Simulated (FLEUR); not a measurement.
**Ru: 5 runs along one coordinate**

System: Ru (P6₃/mmc, 2 atoms in the cell).
Method: Kohn-Sham DFT of a periodic cell, PBE, all-electron, no spin polarisation (FLEUR MaX-R8.1 (later development tree)).

The 5 runs differ only in the geometry, by an even scaling of the cell at fixed fractional positions. The structure derives from an entry of the Crystallography Open Database.

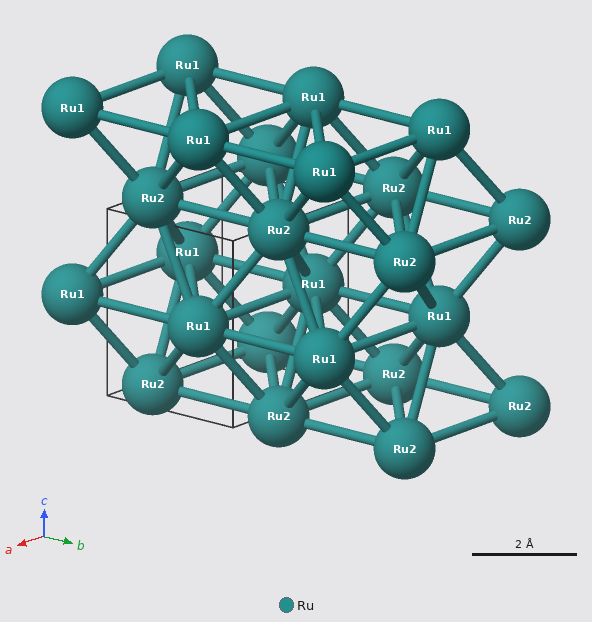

Figure 1. The structure of run 3 (ball-and-stick view of the cell of the calculation, repeated 2 × 3 × 2, seen at an oblique angle; atoms are numbered from 1 in the order of the input).

**Input of run 3**
```
<?xml version="1.0" encoding="UTF-8" standalone="no"?>
<fleurInput fleurInputVersion="0.39">
   <comment>
      Ru                                                                                                  
   </comment>
   <calculationSetup>
      <cutoffs Kmax="4.5" Gmax="22.5" GmaxXC="22.5" numbands="0"/>
      <scfLoop itmax="60" minDistance="0.00001" maxIterBroyd="15" imix="Anderson" alpha="0.05" precondParam="0.0" spinf="2.0" sdNocoIR="T"/>
      <coreElectrons ctail="T" frcor="F" kcrel="0" coretail_lmax="0"/>
      <xcFunctional name="pbe" relativisticCorrections="F"/>
      <magnetism jspins="1"/>
      <soc l_soc="F" theta="0.0" phi="0.0" spav="F"/>
      <expertModes spex="0" secvar="F"/>
      <geometryOptimization l_f="F" forcealpha="1.0" forcemix="BFGS" epsdisp="0.00001" epsforce="0.00001"/>
      <ldaU l_linMix="F" mixParam="0.05" spinf="1.0"/>
   </calculationSetup>
   <cell>
      <bzIntegration valenceElectrons="32.0" mode="hist" fermiSmearingEnergy="0.00183747">
         <kPointListSelection listName="default-1"/>
         <!-- k-points included here -->
         <xi:include xmlns:xi="http://www.w3.org/2001/XInclude" href="kpts.xml"> </xi:include>
      </bzIntegration>
      <!-- symmetry operations included here -->
      <xi:include xmlns:xi="http://www.w3.org/2001/XInclude" href="sym.xml"> </xi:include>
      <bulkLattice scale="1.0000000000">
         <bravaisMatrix>
            <row-1>    5.1132209479426800     0.0000000000000000     0.0000000000000000</row-1>
            <row-2>   -2.5566104739713400     4.4281792361568231     0.0000000000000000</row-2>
            <row-3>    0.0000000000000000     0.0000000000000000     8.0916182929247409</row-3>
         </bravaisMatrix>
      </bulkLattice>
   </cell>
   <atomSpecies>
      <species name="Ruthenium (Ru)" element="Ru" atomicNumber="44">
         <mtSphere radius="2.25" gridPoints="767" logIncrement="0.017"/>
         <atomicCutoffs lmax="9" lnonsphr="7"/>
         <electronConfig flipSpins="F">
            <coreConfig>(1s1/2) (2s1/2) (2p1/2) (2p3/2) (3s1/2) (3p1/2) (3p3/2) (3d3/2) (3d5/2)</coreConfig>
            <valenceConfig>(4s1/2) (4p1/2) (4p3/2) (5s1/2) (4d3/2) (4d5/2)</valenceConfig>
            <stateOccupation state="(5s1/2)" spinUp="0.500000" spinDown="0.500000"/>
            <stateOccupation state="(4d3/2)" spinUp="1.400000" spinDown="1.400000"/>
            <stateOccupation state="(4d5/2)" spinUp="2.100000" spinDown="2.100000"/>
         </electronConfig>
         <energyParameters s="5" p="5" d="4" f="4"/>
         <lo type="SCLO" l="0" n="4" eDeriv="0"/>
         <lo type="SCLO" l="1" n="4" eDeriv="0"/>
         <lo type="SCLO" l="1" n="4" eDeriv="1"/>
         <lo type="SCLO" l="2" n="4" eDeriv="2"/>
         <lo type="SCLO" l="3" n="4" eDeriv="2"/>
      </species>
   </atomSpecies>
   <atomGroups>
      <atomGroup species="Ruthenium (Ru)">
         <relPos label="                   1">-1.000/3.000 1.000/3.000 -1.000/4.000</relPos>
         <relPos label="                   2">1.000/3.000 -1.000/3.000 1.000/4.000</relPos>
         <force calculate="T" relaxXYZ="TTT"/>
      </atomGroup>
   </atomGroups>
   <output dos="F" band="F" slice="F">
      <checks vchk="F" cdinf="F"/>
      <bandDOS minEnergy="-.5*Htr" maxEnergy="0.5*Htr" sigma="0.015" storeEVData="T"/>
      <vacuumDOS vacdos="F" integ="F" star="F" nstars="0" locx1="0.0" locy1="0.0" locx2="0.0" locy2="0.0" nstm="0" tworkf="0.0"/>
      <unfoldingBand unfoldBand="F" supercellX="1" supercellY="1" supercellZ="1"/>
      <plotting iplot="0" polar="F">
         <plot TwoD="T" vec1="  1.0  0.0  0.0" vec2="  0.0  1.0  0.0" vec3="  0.0  0.0  1.0" zero="  0.0  0.0  0.0" file="plot"/>
      </plotting>
      <chargeDensitySlicing numkpt="0" minEigenval="0.0" maxEigenval="0.0" nnne="0" pallst="F"/>
      <specialOutput eonly="F"/>
      <moessbauerParams electricFieldGradient="T" isomerShift="T" coreHyperfine="T" valenceHyperfine="T"/>
      <magneticCircularDichroism mcd="F" energyLo="-10.0" energyUp="0.0"/>
   </output>
  <!-- We include the file relax.xml here to enable relaxations (see documentation) -->
  <xi:include xmlns:xi="http://www.w3.org/2001/XInclude" href="relax.xml"> <xi:fallback/> </xi:include>
</fleurInput>
```

Command:
```bash
inpgen -f crystal.txt -profile moderate; fleur_MPI
```

Lattice vectors (Å) and fractional positions of run 3:
```
   2.705800    0.000000    0.000000
  -1.352900    2.343292    0.000000
   0.000000    0.000000    4.281900
Ru  0.666667  0.333333  0.750000
Ru  0.333333  0.666667  0.250000
```

Run 2 has the same physical settings and fractional positions; its lattice vectors (Å) are:
```
   2.669231    0.000000    0.000000
  -1.334615    2.311622    0.000000
   0.000000    0.000000    4.224029
```

**Results, with one run withheld**

```csv
run,volume per atom (Å³),"free energy per atom, from the lowest run given (meV)"
1,12.760,80.55
2,13.032,?
3,13.575,0.00
4,14.118,5.54
5,14.389,22.32
```

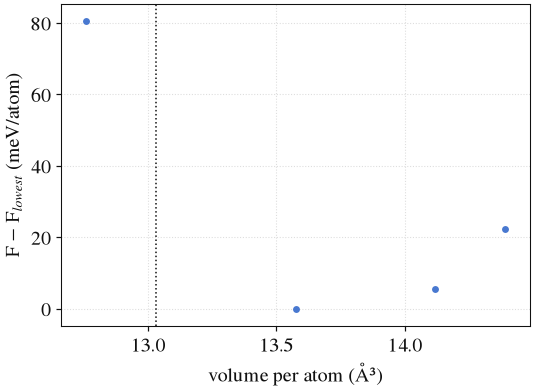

Figure 2. Free energy per atom of the runs given; the dotted line marks run 2.

Estimate the energy of run 2 from the others.

A quadratic polynomial in V^(−2/3) (the Birch–Murnaghan form), fitted to the 4 runs given, misses them by at most 0.17 meV per atom. With x = V^(−2/3) − 0.17477 Å⁻², it reads F = −2.2478 + 1474.4 x + 1.0074e+06 x² (meV per atom). At run 2 it gives 40.27 meV per atom, and the run itself gives 39.94. The fit has its minimum at 13.773 Å³ per atom, where V d²F/dV² gives 316 GPa. Cell shape and fractional positions are held, so this is the stiffness under even scaling; the relaxed bulk modulus wasn't computed.

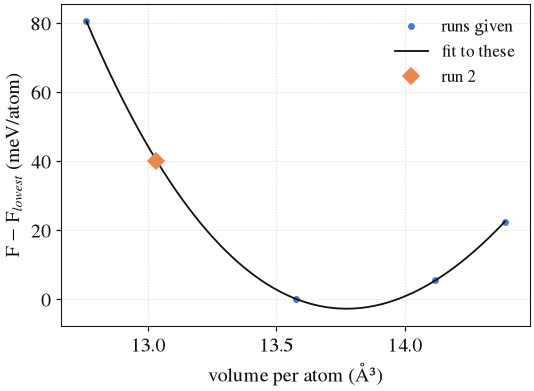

Figure 3. The fit and the withheld run.

**Output (run 2)**
```
Welcome to FLEUR        (www.flapw.de)
      MaX-Release 8.1          (www.max-centre.eu)

 ========== k-point set info ==========
 Selected k-point list: default-1
 k-point list type: mesh
 11 x 11 x 6
 Number of k points: 64

 ------------Calculation Setup---------------------------
 Number of MPI-tasks      :            1
 Number of PE/node        :            1
 Number of OMP-threads    :            1
 Most efficient MPI parallelization for:
           1           2           4           8          16          32          64
 Additional eigenvalue parallelization possible
 Number of basis functions:          357
 Approximate size of matrices (H+S) per k-point:         0.002 GB
 --------------------------------------------------------

 Iteration:     1   Distance:      19.37115116 me/bohr^3

 Iteration:     2   Distance:      17.28274119 me/bohr^3

 Iteration:     3   Distance:       5.76663085 me/bohr^3

 Iteration:     4   Distance:       3.29454764 me/bohr^3

 Iteration:     5   Distance:       1.20413981 me/bohr^3

 Iteration:     6   Distance:       1.18245144 me/bohr^3

 Iteration:     7   Distance:       0.11197993 me/bohr^3

 Iteration:     8   Distance:       0.02359678 me/bohr^3

 Iteration:     9   Distance:       0.01860781 me/bohr^3

 Iteration:    10   Distance:       0.00174765 me/bohr^3

 Iteration:    11   Distance:       0.00146755 me/bohr^3

 Iteration:    12   Distance:       0.00047066 me/bohr^3

 Iteration:    13   Distance:       0.00002511 me/bohr^3

 Iteration:    14   Distance:       0.00002074 me/bohr^3

 Iteration:    15   Distance:       0.00000154 me/bohr^3

 ********************************************************************
 Run finished successfully
 Stop message:
   all done
 ********************************************************************
```

Run times: 5 timed runs behind this (PBE equation of state; inputs of 2 atoms) took 37 to 44 s of wall time each (median 41 s), on one thread of Arm Neoverse V1. The hosts were shared with other jobs, which can slow a run.
